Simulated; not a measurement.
**TiGa3 (I4/mmm): bands and what follows from them**

Aim: the bands of TiGa3 (I4/mmm) near the Fermi level, with what follows from them: the Fermi surface and transport coefficients.

Method: DFT PBEsol, scalar-relativistic, plane waves, PAW.

5 further runs of the same task are left out: 5 set aside as unsound or not needed. Runs told in other sessions of the task aren't counted.

### 1 The system as given

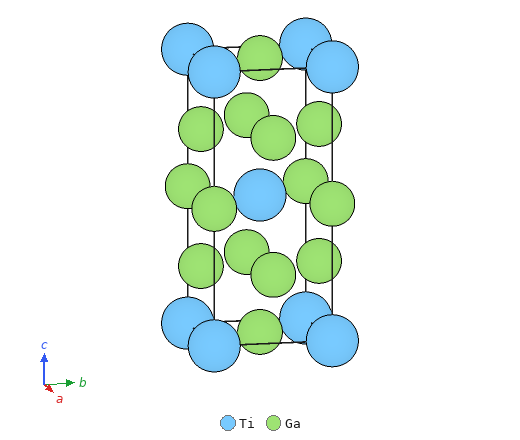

The starting structure, seen slightly off an axis (titanium blue, gallium green). Atoms on the faces are drawn again on the opposite ones. The cell drawn here is the conventional one.

Coordinates:

```xyz
4
Lattice="-1.8945 1.8945 4.3670 1.8945 -1.8945 4.3670 1.8945 1.8945 -4.3670" Properties=species:S:1:pos:R:3 pbc="T T T"
Ti    0.0000    0.0000    0.0000
Ga    0.0000    0.0000    4.3670
Ga    0.0000    1.8945    2.1835
Ga    1.8945    0.0000    2.1835
```

The cell is the deposited one, not relaxed. At PBEsol, an earlier run found -3.18 GPa for this cell of 15.674 Å³/atom (12×12×12 mesh), metallic. The cell is stretched at this level.

### 2 Bands on a fine mesh, Fermi surface

Contents of input.yaml:

```yaml
crystal:
  lattice:
    - [-1.894499726, 1.894499726, 4.3669993682]
    - [1.894499726, -1.894499726, 4.3669993682]
    - [1.894499726, 1.894499726, -4.3669993682]
  atoms:
    - { symbol: Ti, position: [0.0, 0.0, 0.0] }
    - { symbol: Ga, position: [0.5, 0.5, 0.0] }
    - { symbol: Ga, position: [0.75, 0.25, 0.5] }
    - { symbol: Ga, position: [0.25, 0.75, 0.5] }
basis:
  ecutwfc: 420
  ecutrho_ratio: 4
kpoints:
  mp_grid: { grid: [12, 12, 12] }
hamiltonian:
  xc: pbesol
scf:
  occupations: { method: gaussian, width: 0.05 }
output:
  forces: true
  stress: true
  eigenvalues: true
  eigenstates:
    nscf_kmesh: { grid: [16, 16, 16] }
    de_dk: true
    e_range: [-2.5, 2.5]
  write_density: true
  write_potential: true
  elf: true
  volumetric_format: npy
```

Run with:

```bash
dft run input.yaml --threads 4 --pin off --max-ram 9216MiB --backend cpu --events-out ev --progress --plain --runs-dir out
```

What it wrote:

```text
Warning: RAYON_NUM_THREADS=4 ignored (pool sized by the plan → 4); use --threads N
Engine: dft, aarch64-unknown-linux-gnu
Pseudopotentials: kind: paw
Pseudopotential: Ti, paw, valence charge 12, recommended cutoff 420 eV (normal), Ti.paw
Pseudopotential: Ga, paw, valence charge 13, recommended cutoff 420 eV (normal), Ga.paw
Functional definition: PBEsol
  exchange = pbesol_x
  correlation = pbesol_c
Crystal: 4 atoms, lattice volume = 62.695 Å³
Basis set: ecut = 420 eV, 1227 PW (Γ), exchange–correlation on 72×72×72 points (8 copies of the dense FFT grid, shifted against one another)
Bands: 31, of which v1, the nominal top of the filled ones, is band 26 counted from 1 (25 counted from 0)
Symmetry: 16 space group operations
Space group: I4/mmm (ITA 139), of the structure as read, at distance tolerance 4.0e-5 Å
k-points: 163 of 1728
Non-local potential: Ti, projectors of the file, l = 0: 3, l = 1: 2, l = 2: 3, l = 3: 1
Non-local potential: Ga, projectors of the file, l = 0: 2, l = 1: 2, l = 2: 3, l = 3: 1
PAW form: soft (Blöchl's): semilocal exchange-correlation on the pseudo side does not see the compensation charge
PAW frozen core: Ti, regenerated for the run's functional, and the local potential with it (the file was generated under x = pbe(κ = 0.804, μ = 0.2195149727645171), c = pbe(β = 0.06672455060314922))
PAW frozen core: Ga, regenerated for the run's functional, and the local potential with it (the file was generated under x = pbe(κ = 0.804, μ = 0.2195149727645171), c = pbe(β = 0.06672455060314922))
PAW one-centre angular grid: Ti, 590 points (default); XC on 64 Gauss nodes
PAW one-centre angular grid: Ga, 590 points (default); XC on 64 Gauss nodes
Initial density: superposition of atomic densities (neutral atoms: chi_scale 0, normalization atom), corrected by the library's trained network
Initial wavefunctions: pseudopotential atomic-orbital guess
Functional: x = pbesol(κ = 0.804, μ = 0.12345679012345678), c = pbesol(β = 0.046)
SCF iter   1: F=—  HF=-13705.235737 eV  |F-HF|=—  |Δ(HF+E_count)|=         —  Δρ=7.56e-3  dr2=4.41e-2  ethr=1.77e-3  ⟨swp⟩=5.8  Hψ=21269  notcnv=0
preconditioner: auto → Kerker (q_TF=auto, 2.636 Å⁻¹)  [metal: Δε(μ)=0.017 eV  Ē_g=13.745 eV  σ=0.050 eV  W_gap=0.19  n_scr=14 (ndim 8)  ℏωp=30.8 eV  f_vac=0.000  D(μ)=1.65/eV (n_scr^D=10)]
SCF iter   2: F=—  HF=-13705.229280 eV  |F-HF|=—  |Δ(HF+E_count)|=   6.46e-3  Δρ=3.39e-3  dr2=1.04e-2  ethr=8.65e-5  ⟨swp⟩=2.1  Hψ=7220  notcnv=0  defer=187
SCF iter   3: F=—  HF=-13705.227932 eV  |F-HF|=—  |Δ(HF+E_count)|=   1.35e-3  Δρ=8.75e-4  dr2=3.91e-4  ethr=2.03e-5  ⟨swp⟩=2.4  Hψ=7382  notcnv=0  defer=187
SCF iter   4: F=—  HF=-13705.227696 eV  |F-HF|=—  |Δ(HF+E_count)|=   2.36e-4  Δρ=3.23e-4  dr2=7.52e-5  ethr=7.67e-7  ⟨swp⟩=2.0  Hψ=8338  notcnv=0  defer=187
SCF iter   5: F=—  HF=-13705.227682 eV  |F-HF|=—  |Δ(HF+E_count)|=   1.42e-5  Δρ=8.32e-5  dr2=8.38e-6  ethr=1.47e-7  ⟨swp⟩=2.0  Hψ=8519  notcnv=0  defer=187
SCF iter   6: F=—  HF=-13705.227685 eV  |F-HF|=—  |Δ(HF+E_count)|=   2.89e-6  Δρ=1.31e-5  dr2=1.46e-7  ethr=1.64e-8  ⟨swp⟩=2.0  Hψ=5850  notcnv=0  defer=187
SCF iter   7: F=—  HF=-13705.227682 eV  |F-HF|=—  |Δ(HF+E_count)|=   2.71e-6  Δρ=4.53e-6  dr2=9.65e-9  ethr=2.86e-10  ⟨swp⟩=2.0  Hψ=8256  notcnv=0  defer=187
SCF iter   8: F=—  HF=-13705.227682 eV  |F-HF|=—  |Δ(HF+E_count)|=   9.61e-9  Δρ=2.74e-6  dr2=3.15e-9  ethr=1.89e-11  ⟨swp⟩=2.0  Hψ=8365  notcnv=0  defer=187
SCF iter   9: F=—  HF=-13705.227682 eV  |F-HF|=—  |Δ(HF+E_count)|=   1.87e-9  Δρ=9.91e-7  dr2=6.21e-10  ethr=6.17e-12  ⟨swp⟩=2.0  Hψ=7914  notcnv=0  defer=187
SCF iter  10: F=—  HF=-13705.227682 eV  |F-HF|=—  |Δ(HF+E_count)|=  2.49e-10  Δρ=2.30e-7  dr2=3.76e-11  ethr=1.22e-12  ⟨swp⟩=2.0  Hψ=8285  notcnv=0  defer=187
SCF iter  11: F=-13705.227682 eV  HF=-13705.227682 eV  |F-HF|=1.82e-12  |Δ(HF+E_count)|=  1.27e-11  Δρ=4.12e-8  dr2=1.16e-12  ethr=1.00e-12  ⟨swp⟩=8.8  Hψ=24816  notcnv=0
SCF 1 converged in 11 iterations: F = -13705.227682 eV  dr2 = 1.16e-12
NSCF: frozen V_eff on 349 k-points
SCF converged after 11 iterations
Free energy (F): -13705.227682 eV
Harris-Foulkes:  -13705.227682 eV  (|F-HF|=1.82e-12)
Internal energy: -13705.225538 eV  (E = F + TS)
E sigma→0 (E₀):  -13705.226610 eV
Entropy (-TS):   -0.002144 eV (-0.536 meV/atom)
Fermi energy:    12.681658 eV
--- Per-component energies (eV) ---
  E_band       = -153.604815
  E_kinetic    = 622.599683
  E_local      = -5714.722329  (includes V_loc(G=0)·N_el)
  E_nonlocal   = 1283.144978
  E_hartree    = 2675.561420
  E_xc         = -305.741160
  E_vxc        = -300.226664  (∫ρ·V_xc dr)
  E_paw        = -6865.926293  (= ΣΔE_a)
  E_vpaw       = -1395.523097  (= ΣTr[D̂ρ^β])
  E_aug_tail   = -0.000241  (compensation charges beyond the density's cutoff)
  E_ewald      = -5402.869914
  E_core_change = 2.728318  (= ΣΔE_core)
  E_smearing   = -0.002144  (= −TS)
  E_closure    = 0.000000  (closes the sum)
  Σ components = -13705.227682   (vs F -13705.227682, Δ=0.00e0)
--- Forces (eV/Å), atoms counted from 1 ---
  atom   1  Ti     0.00000000    -0.00000000     0.00000000
  atom   2  Ga     0.00000000     0.00000000     0.00000000
  atom   3  Ga     0.00000000    -0.00000000     0.00000000
  atom   4  Ga    -0.00000000    -0.00000000    -0.00000000
  max |Σ_I F_I| component: 2.08e-17 eV/Å
--- Stress (GPa, compression-positive) ---
       -3.534211       0.000000       0.000000
        0.000000      -3.534211      -0.000000
        0.000000      -0.000000      -2.477524
  P = ⅓ Tr σ = -3.1820 GPa (-31.820 kbar)
--- Band table (eV; the first three rows and the last of 163) ---
  k-point 0: bands = ["-43.8474", "-20.2609", "-20.2609", "-20.1874", "-2.3229", "-2.1965", "-2.1589", "-2.0252", "-2.0252", "-1.9831", "-1.9831", "-1.9165", "-1.9128", "-1.9116", "-1.7892", "-1.7605", "-1.7605", "-1.7455", "-1.5910", "1.3714", "8.7428", "9.5391", "11.4037", "11.4037", "11.4944", "13.1162", "13.7881", "14.7808", "14.7808", "15.7695", "16.1600"]
  k-point 1: bands = ["-43.8472", "-20.2633", "-20.2627", "-20.1871", "-2.3036", "-2.1794", "-2.1443", "-2.0352", "-2.0137", "-1.9850", "-1.9841", "-1.9081", "-1.9079", "-1.9052", "-1.8005", "-1.7759", "-1.7590", "-1.7562", "-1.6164", "1.5220", "8.8454", "9.5242", "10.5734", "11.2918", "11.3680", "13.0229", "13.9993", "14.8760", "14.9320", "15.2893", "15.8587"]
  k-point 2: bands = ["-43.8466", "-20.2694", "-20.2675", "-20.1863", "-2.2608", "-2.1334", "-2.1035", "-2.0516", "-1.9912", "-1.9878", "-1.9840", "-1.8990", "-1.8915", "-1.8829", "-1.8312", "-1.8153", "-1.7848", "-1.7764", "-1.6630", "1.9724", "9.0858", "9.4402", "9.4559", "10.8451", "11.2915", "11.8483", "14.7939", "14.8730", "14.9576", "15.0772", "15.8215"]
  k-point 162: bands = ["-43.8473", "-20.2610", "-20.2610", "-20.1904", "-2.3101", "-2.2627", "-2.1760", "-2.1760", "-2.0922", "-2.0248", "-1.9250", "-1.9004", "-1.8256", "-1.8256", "-1.7580", "-1.7580", "-1.7491", "-1.6926", "-1.5910", "2.9020", "4.0902", "10.5883", "11.5012", "11.5012", "12.5754", "13.5797", "13.5797", "13.8069", "15.7536", "16.9124", "18.2770"]
--- Fermi surface from the table of eigenstates, both spin states counted (twice the sheets' area in a run without spin) ---
  How far the three rows differ hints at the mesh's error and does not bound it.
  reading                E - E_F (eV)   area (Å⁻²)  resistivity times mean free path along x, y, z (Ω·m²), under one mean free path over the surface
  by tetrahedra               -0.0173       20.999  1.4400e-15  1.4400e-15  1.4887e-15
  by the states' slopes  not read: the table lacks a row of a band that the level cuts (widen output.eigenstates.e_range, raise output.eigenstates.top_band)
  on every second point       -0.0405       20.248  1.5453e-15  1.5453e-15  1.4437e-15
```

It took 15 s on 4 threads of Arm Neoverse V1, shared host; peak memory 0.72 GiB.

This gives: volume 15.674 Å³/atom, pressure -3.18 GPa, a metal on this mesh.

Bands that cross the Fermi level on the 16×16×16 mesh (edges cut at 2.5 eV from it):

```
spin  band  lowest (eV)  highest (eV)
both    24        -2.49          0.17
both    25        -2.37          0.42
both    26        -1.68          1.12
```

Axes a, b and c in the maps are those of this run's conventional cell (a, b, c = 3.789, 3.789, 8.734 Å).

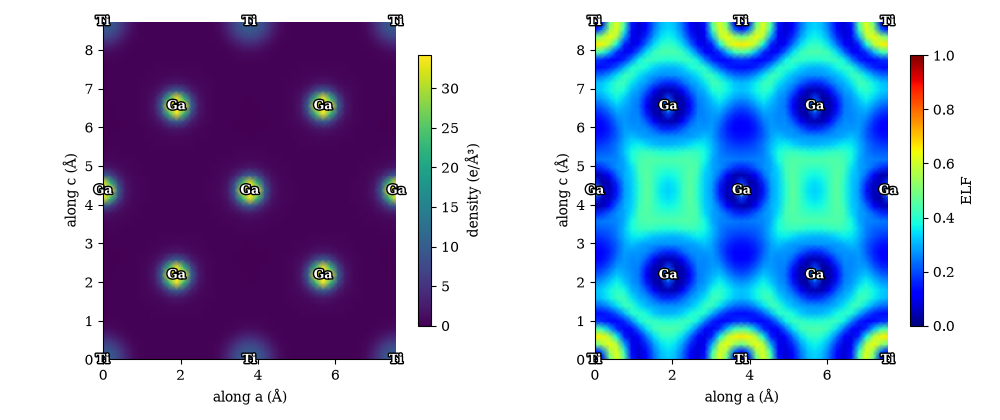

Density (left) and ELF (right) in a lattice plane of the grid's cell (edges 3.79 and 8.73 Å, at 0.000 of the third edge), which holds Ti and Ga. Only atoms in the plane are labelled; the density scale stops at 34.17 e/Å³. Both are smooth fields of the valence electrons: close to the nuclei they are not physical.

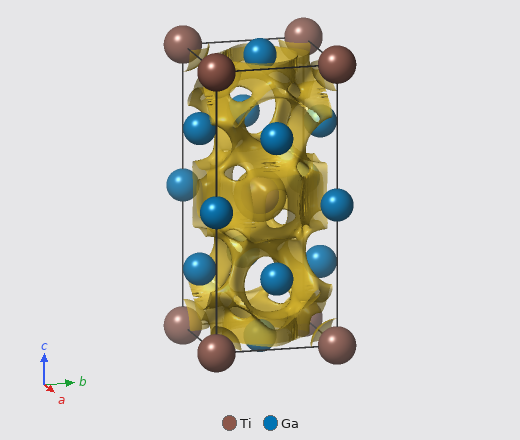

Surface of ELF = 0.41, drawn in one cell.

The highest ELF values outside the cores: 0.48 between the atoms, 1.5 Å from Ga; 0.47 beside Ga, off the lines to its neighbours, 1.3 Å from Ga.

### 3 States of the whole zone by energy, transport at constant relaxation time

input.yaml: that of step 2 with these lines changed.

```diff
@@ -23,9 +23,2 @@
   eigenvalues: true
-  eigenstates:
-    nscf_kmesh: { grid: [16, 16, 16] }
-    de_dk: true
-    e_range: [-2.5, 2.5]
-  write_density: true
-  write_potential: true
-  elf: true
-  volumetric_format: npy
+  states_by_energy: { minimum_broadening: 0.05 }
```

Run with:

```bash
dft run input.yaml --threads 4 --pin off --max-ram 9216MiB --backend cpu --events-out ev --progress --plain --runs-dir out
```

What it wrote:

```text
Warning: RAYON_NUM_THREADS=4 ignored (pool sized by the plan → 4); use --threads N
[... 7 set-up lines as earlier in the session ...]
Crystal: 4 atoms, lattice volume = 62.695 Å³
Basis set: ecut = 420 eV, 1227 PW (Γ), exchange–correlation on 72×72×72 points (8 copies of the dense FFT grid, shifted against one another)
Bands: 31, of which v1, the nominal top of the filled ones, is band 26 counted from 1 (25 counted from 0)
[... 2 set-up lines as earlier in the session ...]
k-points: 163 of 1728
[... 10 set-up lines as earlier in the session ...]
SCF iter   1: F=—  HF=-13705.235737 eV  |F-HF|=—  |Δ(HF+E_count)|=         —  Δρ=7.56e-3  dr2=4.41e-2  ethr=1.77e-3  ⟨swp⟩=5.8  Hψ=21269  notcnv=0
preconditioner: auto → Kerker (q_TF=auto, 2.636 Å⁻¹)  [metal: Δε(μ)=0.017 eV  Ē_g=13.745 eV  σ=0.050 eV  W_gap=0.19  n_scr=14 (ndim 8)  ℏωp=30.8 eV  f_vac=0.000  D(μ)=1.65/eV (n_scr^D=10)]
SCF iter   2: F=—  HF=-13705.229280 eV  |F-HF|=—  |Δ(HF+E_count)|=   6.46e-3  Δρ=3.39e-3  dr2=1.04e-2  ethr=8.65e-5  ⟨swp⟩=2.1  Hψ=7220  notcnv=0  defer=187
SCF iter   3: F=—  HF=-13705.227932 eV  |F-HF|=—  |Δ(HF+E_count)|=   1.35e-3  Δρ=8.75e-4  dr2=3.91e-4  ethr=2.03e-5  ⟨swp⟩=2.4  Hψ=7382  notcnv=0  defer=187
SCF iter   4: F=—  HF=-13705.227696 eV  |F-HF|=—  |Δ(HF+E_count)|=   2.36e-4  Δρ=3.23e-4  dr2=7.52e-5  ethr=7.67e-7  ⟨swp⟩=2.0  Hψ=8338  notcnv=0  defer=187
SCF iter   5: F=—  HF=-13705.227684 eV  |F-HF|=—  |Δ(HF+E_count)|=   1.19e-5  Δρ=8.32e-5  dr2=8.38e-6  ethr=1.47e-7  ⟨swp⟩=2.0  Hψ=8525  notcnv=0  defer=187
SCF iter   6: F=—  HF=-13705.227682 eV  |F-HF|=—  |Δ(HF+E_count)|=   2.07e-6  Δρ=1.31e-5  dr2=1.46e-7  ethr=1.64e-8  ⟨swp⟩=2.0  Hψ=5851  notcnv=0  defer=187
SCF iter   7: F=-13705.227682 eV  HF=-13705.227682 eV  |F-HF|=3.16e-8  |Δ(HF+E_count)|=   1.58e-8  Δρ=4.52e-6  dr2=9.58e-9  ethr=1.96e-10  ⟨swp⟩=7.9  Hψ=21041  notcnv=0
SCF 1 converged in 7 iterations: F = -13705.227682 eV  dr2 = 9.58e-9
NSCF: frozen V_eff on 8 k-points
SCF converged after 7 iterations
Free energy (F): -13705.227682 eV
Harris-Foulkes:  -13705.227682 eV  (|F-HF|=3.16e-8)
Internal energy: -13705.225538 eV  (E = F + TS)
E sigma→0 (E₀):  -13705.226610 eV
Entropy (-TS):   -0.002144 eV (-0.536 meV/atom)
Fermi energy:    12.681666 eV
--- Per-component energies (eV) ---
  E_band       = -153.606319
  E_kinetic    = 622.599441
  E_local      = -5714.723015  (includes V_loc(G=0)·N_el)
  E_nonlocal   = 1283.145142
  E_hartree    = 2675.562179
  E_xc         = -305.741120
  E_vxc        = -300.226609  (∫ρ·V_xc dr)
  E_paw        = -6865.926326  (= ΣΔE_a)
  E_vpaw       = -1395.523748  (= ΣTr[D̂ρ^β])
  E_aug_tail   = -0.000241  (compensation charges beyond the density's cutoff)
  E_ewald      = -5402.869914
  E_core_change = 2.728318  (= ΣΔE_core)
  E_smearing   = -0.002144  (= −TS)
  E_closure    = -0.000000  (closes the sum)
  Σ components = -13705.227682   (vs F -13705.227682, Δ=0.00e0)
--- Forces (eV/Å), atoms counted from 1 ---
  atom   1  Ti     0.00000000    -0.00000000     0.00000000
  atom   2  Ga     0.00000000     0.00000000     0.00000000
  atom   3  Ga     0.00000000     0.00000000     0.00000000
  atom   4  Ga    -0.00000000     0.00000000    -0.00000000
  max |Σ_I F_I| component: 4.51e-17 eV/Å
--- Stress (GPa, compression-positive) ---
       -3.534281       0.000000       0.000000
        0.000000      -3.534281       0.000000
        0.000000      -0.000000      -2.477353
  P = ⅓ Tr σ = -3.1820 GPa (-31.820 kbar)
--- Band table (eV; the first three rows and the last of 163) ---
  k-point 0: bands = ["-43.8474", "-20.2609", "-20.2609", "-20.1874", "-2.3229", "-2.1964", "-2.1589", "-2.0251", "-2.0251", "-1.9833", "-1.9833", "-1.9168", "-1.9130", "-1.9118", "-1.7892", "-1.7606", "-1.7606", "-1.7454", "-1.5910", "1.3714", "8.7428", "9.5391", "11.4037", "11.4037", "11.4944", "13.1162", "13.7881", "14.7808", "14.7808", "15.7695", "16.1600"]
  k-point 1: bands = ["-43.8471", "-20.2633", "-20.2627", "-20.1871", "-2.3035", "-2.1794", "-2.1443", "-2.0351", "-2.0136", "-1.9852", "-1.9843", "-1.9084", "-1.9081", "-1.9054", "-1.8004", "-1.7759", "-1.7590", "-1.7561", "-1.6163", "1.5220", "8.8454", "9.5242", "10.5734", "11.2917", "11.3681", "13.0229", "13.9993", "14.8759", "14.9320", "15.2893", "15.8587"]
  k-point 2: bands = ["-43.8466", "-20.2694", "-20.2675", "-20.1863", "-2.2608", "-2.1334", "-2.1035", "-2.0516", "-1.9914", "-1.9880", "-1.9840", "-1.8992", "-1.8917", "-1.8831", "-1.8312", "-1.8154", "-1.7848", "-1.7764", "-1.6630", "1.9724", "9.0857", "9.4402", "9.4559", "10.8451", "11.2915", "11.8483", "14.7939", "14.8730", "14.9576", "15.0772", "15.8215"]
  k-point 162: bands = ["-43.8473", "-20.2610", "-20.2610", "-20.1903", "-2.3101", "-2.2627", "-2.1761", "-2.1761", "-2.0922", "-2.0250", "-1.9252", "-1.9006", "-1.8256", "-1.8256", "-1.7581", "-1.7581", "-1.7491", "-1.6927", "-1.5910", "2.9020", "4.0902", "10.5883", "11.5012", "11.5012", "12.5755", "13.5797", "13.5797", "13.8069", "15.7536", "16.9124", "18.2770"]
```

Run time: 10 min. Hardware: 4 threads of Arm Neoverse V1, shared host; peak memory 1.7 GiB.

In short: volume 15.674 Å³/atom, pressure -3.18 GPa, a metal on this mesh.

A script then sums the file of states by energy over Fermi windows, for rigid-band transport at a constant relaxation time τ. Negative carriers are holes, and the chemical potential counts from the run's Fermi level:

```
T (K)  electrons added (10¹⁹ cm⁻³)  chemical potential (eV)  σ/τ xx (10²⁰/Ω m s)  Seebeck xx (μV/K)  Seebeck zz (μV/K)  Lorenz xx (10⁻⁸ V²/K²)
  600                            0                   -0.003                  4.5                 16                 17                    2.38
  600                            1                   -0.003                 4.49                 16                 17                    2.38
  600                           -1                   -0.004                  4.5                 16                 17                    2.38
  600                           10                    0.001                 4.48                 16                 17                    2.38
  600                          -10                   -0.008                 4.52                 16                 17                    2.38
  600                          100                    0.040                 4.27                 18                 18                    2.38
  600                         -100                   -0.046                  4.7                 15                 17                    2.39
  900                            0                    0.002                 4.45                 24                 27                    2.32
  900                            1                    0.002                 4.44                 24                 27                    2.32
  900                           -1                    0.001                 4.45                 24                 27                    2.32
  900                           10                    0.006                 4.42                 25                 27                    2.32
  900                          -10                   -0.002                 4.47                 24                 27                    2.32
  900                          100                    0.045                 4.23                 27                 28                    2.31
  900                         -100                   -0.040                 4.65                 23                 27                    2.33
```

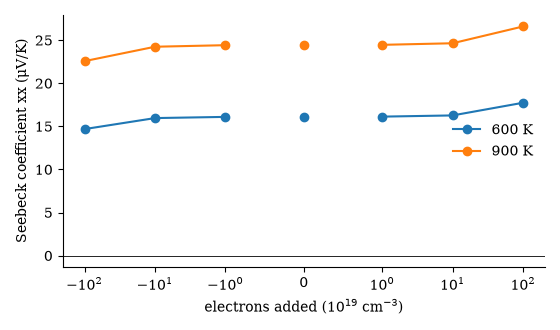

Seebeck coefficient against doping.

### 4 What came out

| quantity | value |
| --- | --- |
| Fermi-surface area, spins summed | 21.00 Å⁻² |
| resistivity × mean free path, xx and zz | 1.44, 1.49 × 10⁻¹⁵ Ω m² |
| largest S²σ/τ along x | at 900 K with 100 × 10¹⁹ cm⁻³ electrons, S = 27 μV/K |

**Reading.** On the fine mesh the Fermi surface has sheets from 3 bands. Among the cases computed, S²σ/τ along x is largest at 900 K for electron doping of 100 × 10¹⁹ cm⁻³. That is the edge of the range tried, not a located peak.
